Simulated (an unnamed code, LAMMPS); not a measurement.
# How settings change the result for amorphous Si (128 atoms)

Aim: see how far forces, energy and pressure of amorphous Si (128 atoms) move when the settings change, and what each change costs. A setting counts as converged where the r.m.s. difference of forces stays under 1 % of the r.m.s. force.

Method: Kohn-Sham DFT, PBE, PAW (set soft_2), plane waves, in the unnamed code.

Measured values to set the calculation against. Si-Si coordination number quoted from the high-resolution X-ray diffraction study of Laaziri et al (as quoted in “Relationship between diffraction peak, network topology, and amorphous-forming ability in silicon and silica”, 2021, PMC8590056): number of Si about Si 3.9.

## Step 1: Set-up

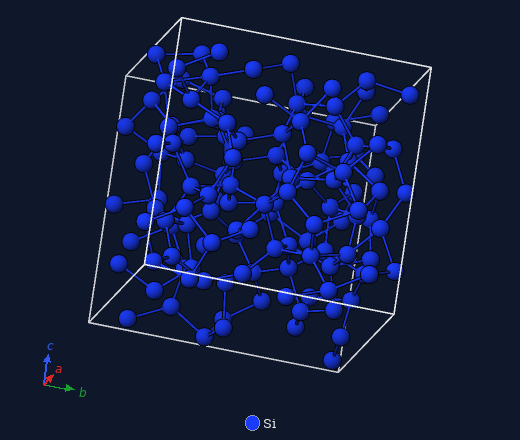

Start, viewed from a free direction; silicon blue. Bonds to atoms that aren't drawn are left out. Some periodic images of atoms are drawn too.

The cell holds 128 atoms: 128 Si. Its edges and angles: a = 13.705 Å, b = 13.705 Å, c = 13.705 Å, α = 90.0°, β = 90.0°, γ = 90.0°. 128 atoms (128 Si) placed at random at 2.32 g/cm³, melted at 2500 K for 10 ps at fixed volume with the EDIP (Justo, Bazant, Kaxiras, Bulatov and Yip, Phys. Rev. B 58, 2539 (1998)). Quenched from 2500 K to 500 K at 50 K/ps and fixed volume, held 5 ps.

What the set-up can't give: The quench rate of 50 K/ps far exceeds what a furnace or splat quench reaches, so expect more defects and frozen-in strain than in a real sample. The network of bonds at the start is that of the classical potential that made the cell, and needn't be the one that DFT or experiment would give. The Brillouin zone is sampled at Γ only, in a cell whose shortest periodic width is 14 Å.

## Step 2: How the cell was made

A classical potential supplies the starting structure, since it reaches far longer times than DFT.

This step: classical MD, EDIP (Justo, Bazant, Kaxiras, Bulatov and Yip, Phys. Rev. B 58, 2539 (1998)) (LAMMPS 22 Jul 2025 - Update 4).

Contents of in.lmp:

```
# melt-quench of Si128
units metal
atom_style atomic
boundary p p p
region box block 0 13.7050 0 13.7050 0 13.7050
create_box 1 box
mass 1 28.0850   # Si
create_atoms 1 random 128 12701 NULL overlap 1.96 maxtry 2000
pair_style edip
pair_coeff * * Si.edip Si
neigh_modify delay 0 every 1 check yes
thermo_style custom step time temp pe press density
thermo_modify norm yes
timestep 0.001
thermo 100
min_style cg
minimize 1e-4 1e-4 200 2000
reset_timestep 0
velocity all create 2500 12702 mom yes dist gaussian
fix lim all nve/limit 0.05
fix lan all langevin 2500 2500 0.1 12703 zero yes
thermo 500
run 1000 post no
unfix lim
unfix lan
thermo 1666
fix md all nvt temp 2500 2500 0.1
run 10000 post no
unfix md
thermo 4000
fix md all nvt temp 2500 500 0.1
run 40000 post no
unfix md
thermo 2500
fix md all nvt temp 500 500 0.1
run 5000 post no
unfix md
write_dump all custom glass.dump id type xs ys zs modify sort id
```

The run is started by

```
lmp -in in.lmp -log none -nocite
```

Numbers of over 12 decimals in the logs are rounded to 6 here.

The log of the run:

```text
LAMMPS (22 Jul 2025 - Update 4)
Created orthogonal box = (0 0 0) to (13.705 13.705 13.705)
Created 128 atoms
   Step          Time           Temp          PotEng         Press         Density
         0   0              0             -3.026512       44942.958      2.3189764
        50   0.05           0             -4.1314603      4283.327       2.3189764
Minimization stats:
  Stopping criterion = energy tolerance
  Energy initial, next-to-last, final =
      -3.0265120223542  -4.13105754049973  -4.13146033178987
  Force two-norm initial, final = 60.316519 1.3522609
  Iterations, force evaluations = 50 75
   Step          Time           Temp          PotEng         Press         Density
         0   0              2500          -4.1314603      21312.374      2.3189764
       500   0.5            2398.6335     -3.8803711      20582.646      2.3189764
[... 5 lines left out ...]
      3332   3.332          3024.804      -3.8967358      9633.9215      2.3189764
      4998   4.998          2629.7001     -3.9179484      40221.092      2.3189764
      6664   6.664          2583.5044     -3.8567832      31200.036      2.3189764
      8330   8.33           2449.7099     -3.8737152      23236.313      2.3189764
      9996   9.996          2324.7534     -3.8583047      34864.237      2.3189764
[... 1 line left out ...]
   Step          Time           Temp          PotEng         Press         Density
[... 12 lines left out ...]
   Step          Time           Temp          PotEng         Press         Density
     51000   51             521.04734     -4.2907592     -1943.2685      2.3189764
     52500   52.5           414.4309      -4.3053156      4586.6804      2.3189764
     55000   55             457.63684     -4.3097872      4223.0111      2.3189764
     56000   56             592.96513     -4.3052519      6490.797       2.3189764
```

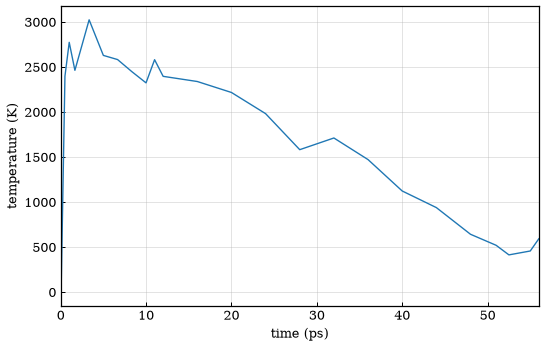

Temperature against time.

## Step 3: Plane-wave single point

The first run fixes the reference, at a cutoff of 420 eV.

Contents of input.yaml:

```yaml
crystal:
  lattice:
    - [13.705, 0.0, 0.0]
    - [0.0, 13.705, 0.0]
    - [0.0, 0.0, 13.705]
  atoms:
    - { symbol: Si, position: [0.64363, 0.03679, 0.83087] }
    - { symbol: Si, position: [0.31126, 0.33351, 0.90219] }
    - { symbol: Si, position: [0.92082, 0.73445, 0.53995] }
    - { symbol: Si, position: [0.69073, 0.57561, 0.53919] }
    - { symbol: Si, position: [0.94696, 0.63746, 0.85501] }
    - { symbol: Si, position: [0.22014, 0.76904, 0.75426] }
    - { symbol: Si, position: [0.37674, 0.80314, 0.54075] }
    - { symbol: Si, position: [0.74041, 0.49779, 0.97593] }
    - { symbol: Si, position: [0.5579, 0.81417, 0.68582] }
    - { symbol: Si, position: [0.33808, 0.98058, 0.31366] }
    - { symbol: Si, position: [0.25082, 0.17469, 0.96185] }
    - { symbol: Si, position: [0.73913, 0.80028, 0.70597] }
    - { symbol: Si, position: [0.98513, 0.80323, 0.38473] }
    - { symbol: Si, position: [0.93301, 0.29331, 0.50762] }
    - { symbol: Si, position: [0.77762, 0.37925, 0.26876] }
    - { symbol: Si, position: [0.23629, 0.3954, 0.62278] }
    - { symbol: Si, position: [0.57409, 0.83904, 0.96857] }
    - { symbol: Si, position: [0.73765, 0.47945, 0.40223] }
    - { symbol: Si, position: [0.01178, 0.51827, 0.11474] }
    - { symbol: Si, position: [0.48006, 0.85916, 0.11033] }
    - { symbol: Si, position: [0.48624, 0.78495, 0.835] }
    - { symbol: Si, position: [0.91492, 0.38388, 0.78502] }
    - { symbol: Si, position: [0.71416, 0.51193, 0.70015] }
    - { symbol: Si, position: [0.8587, 0.00064, 0.52385] }
    - { symbol: Si, position: [0.1102, 0.29105, 0.09745] }
    - { symbol: Si, position: [0.28295, 0.35808, 0.45729] }
    - { symbol: Si, position: [0.13439, 0.15862, 0.68884] }
    - { symbol: Si, position: [0.28041, 0.23067, 0.63944] }
    - { symbol: Si, position: [0.97476, 0.57324, 0.57171] }
    - { symbol: Si, position: [0.33442, 0.13104, 0.41001] }
    - { symbol: Si, position: [0.07794, 0.64653, 0.19873] }
    - { symbol: Si, position: [0.27384, 0.90468, 0.64465] }
    [... 90 atom lines left out ...]
    - { symbol: Si, position: [0.06872, 0.18691, 0.52148] }
    - { symbol: Si, position: [0.84039, 0.23733, 0.36714] }
    - { symbol: Si, position: [0.53389, 0.00815, 0.9623] }
    - { symbol: Si, position: [0.38453, 0.16703, 0.07306] }
    - { symbol: Si, position: [0.67066, 0.55878, 0.25397] }
    - { symbol: Si, position: [0.22056, 0.57022, 0.26668] }
kpoints:
  mp_grid: { grid: [1, 1, 1] }
hamiltonian:
  xc: pbe
scf:
  occupations: { method: gaussian, width: 0.025 }
output:
  forces: true
  stress: true
  populations: true
  dos:
    method: { smearing: { sigma: 0.08 } }
    de: 0.1
    projected: { site_lists: { Si: [Si] } }
  eigenvalues: true
  write_density: true
  write_potential: true
  volumetric_format: npy
```

The run is started by

```
dft run input.yaml --threads 4 --pin off --max-ram 8192MiB --backend cpu --events-out ev --progress --plain --runs-dir out
```

The log of the run:

```text
Engine: dft, aarch64-unknown-linux-gnu
Pseudopotentials: kind: paw
Pseudopotential: Si, paw, valence charge 4, recommended cutoff 420 eV (normal), Si.paw
[... 5 lines on functional and potentials left out ...]
Crystal: 128 atoms, lattice volume = 2574.169 Å³
Basis set: ecut = 420 eV, 50301 PW (Γ), exchange–correlation on 192×192×192 points (8 copies of the dense FFT grid, shifted against one another)
Bands: 384, of which v1, the nominal top of the filled ones, is band 256 counted from 1 (255 counted from 0)
Symmetry: 1 space group operations
Space group: P1 (ITA 1), of the structure as read, at distance tolerance 1.4e-4 Å
k-points: 1
[... 3 lines on functional and potentials left out ...]
Initial density: superposition of atomic densities (neutral atoms: chi_scale 0, normalization atom), corrected by the library's trained network
Initial wavefunctions: pseudopotential atomic-orbital guess
Functional: x = pbe(κ = 0.804, μ = 0.219515), c = pbe(β = 0.066725)
SCF iter   1: F=—  HF=-81332.955153 eV  |F-HF|=—  |Δ(HF+E_count)|=         —  Δρ=3.93e-3  dr2=1.21e0  ethr=1.77e-3  ⟨swp⟩=6.0  Hψ=1791  notcnv=0  defer=57
preconditioner: auto → Resta (q_TF=auto, 2.084 Å⁻¹)  ε∞=6.0  [insulator: Δε(μ)=0.095 eV  Ē_g=7.419 eV  σ=0.025 eV  W_gap=0.99  n_scr=388 (ndim 8)  ℏωp=16.6 eV  f_vac=0.004  D(μ)=3.16/eV (n_scr^D=6)  ε∞_Penn≈6.0]
SCF iter   2: F=—  HF=-81332.820382 eV  |F-HF|=—  |Δ(HF+E_count)|=   1.35e-1  Δρ=2.07e-3  dr2=2.03e-1  ethr=2.37e-4  ⟨swp⟩=2.0  Hψ=443  notcnv=0  defer=94
SCF iter   3: F=—  HF=-81332.795601 eV  |F-HF|=—  |Δ(HF+E_count)|=   2.48e-2  Δρ=4.55e-4  dr2=1.18e-2  ethr=3.96e-5  ⟨swp⟩=3.0  Hψ=540  notcnv=0  defer=112
SCF iter   4: F=—  HF=-81332.796818 eV  |F-HF|=—  |Δ(HF+E_count)|=   1.22e-3  Δρ=1.51e-4  dr2=1.45e-3  ethr=2.30e-6  ⟨swp⟩=2.0  Hψ=343  notcnv=0  defer=112
SCF iter   5: F=—  HF=-81332.797372 eV  |F-HF|=—  |Δ(HF+E_count)|=   5.55e-4  Δρ=4.42e-5  dr2=2.35e-4  ethr=2.84e-7  ⟨swp⟩=3.0  Hψ=528  notcnv=0  defer=112
SCF iter   6: F=—  HF=-81332.797504 eV  |F-HF|=—  |Δ(HF+E_count)|=   1.32e-4  Δρ=1.71e-5  dr2=3.21e-5  ethr=4.59e-8  ⟨swp⟩=2.0  Hψ=395  notcnv=0  defer=112
SCF iter   7: F=—  HF=-81332.797121 eV  |F-HF|=—  |Δ(HF+E_count)|=   3.83e-4  Δρ=6.30e-6  dr2=4.37e-6  ethr=6.26e-9  ⟨swp⟩=3.0  Hψ=765  notcnv=0  defer=112
SCF iter   8: F=—  HF=-81332.797123 eV  |F-HF|=—  |Δ(HF+E_count)|=   2.81e-6  Δρ=2.10e-6  dr2=5.69e-7  ethr=8.53e-10  ⟨swp⟩=2.0  Hψ=443  notcnv=0  defer=112
SCF iter   9: F=-81332.797124 eV  HF=-81332.797124 eV  |F-HF|=1.92e-8  |Δ(HF+E_count)|=   3.96e-7  Δρ=8.67e-7  dr2=9.62e-8  ethr=1.95e-11  ⟨swp⟩=24.0  Hψ=3606  notcnv=0
SCF 1 converged in 9 iterations: F = -81332.797124 eV  dr2 = 9.62e-8
  greatest PAW one-centre occupation: 0.695 electrons in one spin orbital (limit 2), on the Si atom at site 80 (counted from 0), in its partial waves of l = 0
SCF converged after 9 iterations
Free energy (F): -81332.797124 eV
Harris-Foulkes:  -81332.797124 eV  (|F-HF|=1.92e-8)
Internal energy: -81332.790962 eV  (E = F + TS)
E sigma→0 (E₀):  -81332.794043 eV
Entropy (-TS):   -0.006162 eV (-0.048 meV/atom)
Fermi energy:    6.457322 eV
--- Per-component energies (eV) ---
  E_band       = 613.776113
  E_kinetic    = 5097.491867
  E_local      = -4392.179092  (includes V_loc(G=0)·N_el)
  E_nonlocal   = 3300.721072
  E_hartree    = 1424.525406
  E_xc         = -7042.420563
  E_vxc        = -5952.852320  (∫ρ·V_xc dr)
  E_paw        = -65605.168981  (= ΣΔE_a)
  E_vpaw       = -288.455847  (= ΣTr[D̂ρ^β])
  E_aug_tail   = 0.000836  (compensation charges beyond the density's cutoff)
  E_ewald      = -14115.761507
  E_smearing   = -0.006162  (= −TS)
  E_closure    = -0.000000  (closes the sum)
  Σ components = -81332.797124   (vs F -81332.797124, Δ=0.00e0)
--- Forces (eV/Å), atoms counted from 1 ---
  atom   1  Si    -0.03780963    -0.30543450    -0.26321200
  atom   2  Si    -0.23807912     0.38315873     0.10485787
  atom   3  Si     0.44638665     0.34665494    -0.24544415
  atom   4  Si    -1.24706998     0.23875149    -0.03174229
  atom   5  Si    -0.21404093    -0.02087976    -0.62133025
  atom   6  Si     0.33268290    -0.32188982     0.21720470
  atom   7  Si     0.60512031    -0.34734172    -0.03439844
  atom   8  Si     0.37607285     0.17280439     0.92979365
  atom   9  Si     1.63762683    -0.09686020    -0.43486782
  atom  10  Si    -0.91371736     0.35821850     0.30809417
  atom  11  Si     0.13462732     0.69727314     0.48272967
  atom  12  Si    -1.36340368    -0.73451189     0.19618292
  atom  13  Si    -1.33495937    -0.72122765     0.21217178
  atom  14  Si     0.05844801    -0.22701081     0.44160587
[...]
atom 127  Si    -0.52358164     0.88309581     0.48779075
  atom 128  Si     0.12964894     0.14304830     0.35161564
  max |Σ_I F_I| component: 2.91e-5 eV/Å
--- Stress (GPa, compression-positive) ---
       -0.568675      -1.145333       0.600249
       -1.145333      -0.569034       1.220113
        0.600249       1.220113       0.170972
  P = ⅓ Tr σ = -0.3222 GPa (-3.222 kbar)
--- Band table (eV) ---
  k-point 0: bands = ["-6.1613", "-5.7679", "-5.6869", "-5.5561", [... 368 levels ...], "10.0865", "10.1162", "10.1275", "10.1660", "10.1742", "10.2200", "10.2335", "10.2508", "10.3036", "10.3151", "10.3319", "10.3451"]
--- Löwdin populations: 128 sites ---
  site symbol       q [e]
     0     Si      3.9795
     1     Si      3.9589
     2     Si      3.8991
[...]
127     Si      3.9251
  spilling = 0.013200 (of n_electrons = 512.000000)
```

Elapsed: 48 s, on 4 threads of Arm Neoverse V1, shared host; peak memory 2.9 GiB.

Read from the output:

- free energy: -81332.7971 eV
- free energy per atom: -635.4125 eV/atom
- SCF cycles: 9
- pressure: -0.3222 GPa
- r.m.s. force component: 0.5391 eV/Å
- longest force: 1.697 eV/Å
- Fermi energy: 6.457 eV
- levels partly filled by over 2 per cent: 2
- spilling of the projection: 0.0132

The r.m.s. force component of 0.54 eV/Å and the pressure of -0.32 GPa set the scale for the differences below.

## Step 4: Functional HSE06

HSE06 mixes in a quarter of exact exchange at short range, which counters self-interaction, at a higher cost.

This step: Kohn-Sham DFT, HSE06, PAW (set soft_2), plane waves (unnamed code).

Edit input.yaml of step 3 so:

```diff
@@ -10,3 +10,3 @@
 hamiltonian:
-  xc: pbe
+  xc: hse06
 scf:
@@ -22,4 +22 @@
   eigenvalues: true
-  write_density: true
-  write_potential: true
-  volumetric_format: npy
```

The log of the run:

```text
Warning: output.stress: scf.convergence.dr2_threshold = 1e-7 eV (the SCF's general default) is looser than the 1.6e-9 eV advised for a printed stress (1e-10 eV for each atom of the cell: 128, of which 16 are counted). What an SCF threshold leaves in a stress goes as its square root, and in the free energy as the threshold itself, and one threshold admits the most on a small cell: [...]
Warning: output.stress: scf.exx.energy_threshold = 1e-6 eV is looser than the 1.6e-7 eV advised for a stress under a hybrid functional (1e-8 eV for each atom of the cell: 128, of which 16 are counted). Every SCF of the exchange loop can meet its threshold on dr2 while the loop round them stops early: [...]
Engine: dft, aarch64-unknown-linux-gnu
Pseudopotentials: kind: paw
Pseudopotential: Si, paw, valence charge 4, recommended cutoff 420 eV (normal), Si.paw
[... 5 lines on functional and potentials left out ...]
Error: memory limit exceeded: the `exchange build` phase needs 10.33 GiB against the run's memory maximum of 8.00 GiB (the exchange builds sum over pairs of orbitals there, since a memory limit declined their separable form; under a limit of 8.46 GiB or more they keep it and this SCF can start, though a later check can ask for more); [...]
with nothing else changed it takes a maximum of at least 8.46 GiB: --max-ram 8.46GiB where that set the maximum, else more of the term that did, and with no share typed, where 8.46 GiB is over 0.8 of the host's memory or its container's limit, [...]
```

Wall time 32 s (4 threads); peak memory 0.34 GiB.

The run ended with an error.

The program's message: “Error: memory limit exceeded: the `exchange build` phase needs 10.33 GiB against the run's memory maximum of 8.00 GiB (the exchange builds sum over pairs of orbitals there, since a memory limit declin …”

The refusal is over memory: the job needs 10.33 GiB where 8.00 GiB were allowed.

## Step 5: Functional HSE06

After the refusal for memory the run is tried again with basis.xc_grid typed, in the hope of saving memory. Against the reference, the functional becomes HSE06 and the exchange-correlation grid changes.

Edit input.yaml of step 4 so:

```diff
@@ -22 +22,3 @@
   eigenvalues: true
+basis:
+  xc_grid: 1
```

The log of the run:

```text
Warning: output.stress: scf.convergence.dr2_threshold = 1e-7 eV (the SCF's general default) is looser than the 1.6e-9 eV advised for a printed stress (1e-10 eV for each atom of the cell: 128, of which 16 are counted). What an SCF threshold leaves in a stress goes as its square root, and in the free energy as the threshold itself, and one threshold admits the most on a small cell: [...]
Warning: output.stress: scf.exx.energy_threshold = 1e-6 eV is looser than the 1.6e-7 eV advised for a stress under a hybrid functional (1e-8 eV for each atom of the cell: 128, of which 16 are counted). Every SCF of the exchange loop can meet its threshold on dr2 while the loop round them stops early: [...]
Engine: dft, aarch64-unknown-linux-gnu
Pseudopotentials: kind: paw
Pseudopotential: Si, paw, valence charge 4, recommended cutoff 420 eV (normal), Si.paw
[... 5 lines on functional and potentials left out ...]
Error: memory limit exceeded: the `exchange build` phase needs 10.18 GiB against the run's memory maximum of 8.00 GiB (the exchange builds sum over pairs of orbitals there, since a memory limit declined their separable form; under a limit of 8.30 GiB or more they keep it and this SCF can start, though a later check can ask for more); [...]
with nothing else changed it takes a maximum of at least 8.30 GiB: --max-ram 8.30GiB where that set the maximum, else more of the term that did, and with no share typed, where 8.30 GiB is over 0.8 of the host's memory or its container's limit, [...]
```

Run time: 32 s. Hardware: 4 threads; peak memory 0.35 GiB.

The run ended with an error.

The program's message: “Error: memory limit exceeded: the `exchange build` phase needs 10.18 GiB against the run's memory maximum of 8.00 GiB (the exchange builds sum over pairs of orbitals there, since a memory limit declin …”

The refusal is over memory: the job needs 10.18 GiB where 8.00 GiB were allowed.

(Continued in part 2 of 3.)

[Logs are printed without paths, hosts, clocks, repeated set-up lines and the standing remarks that a program may print on its own settings, such as how far it seeks lower states.]

[Hosts, paths, dates, database ids (printed as entryN), source tags and the programs' standing remarks are cut or masked in the printed files.]
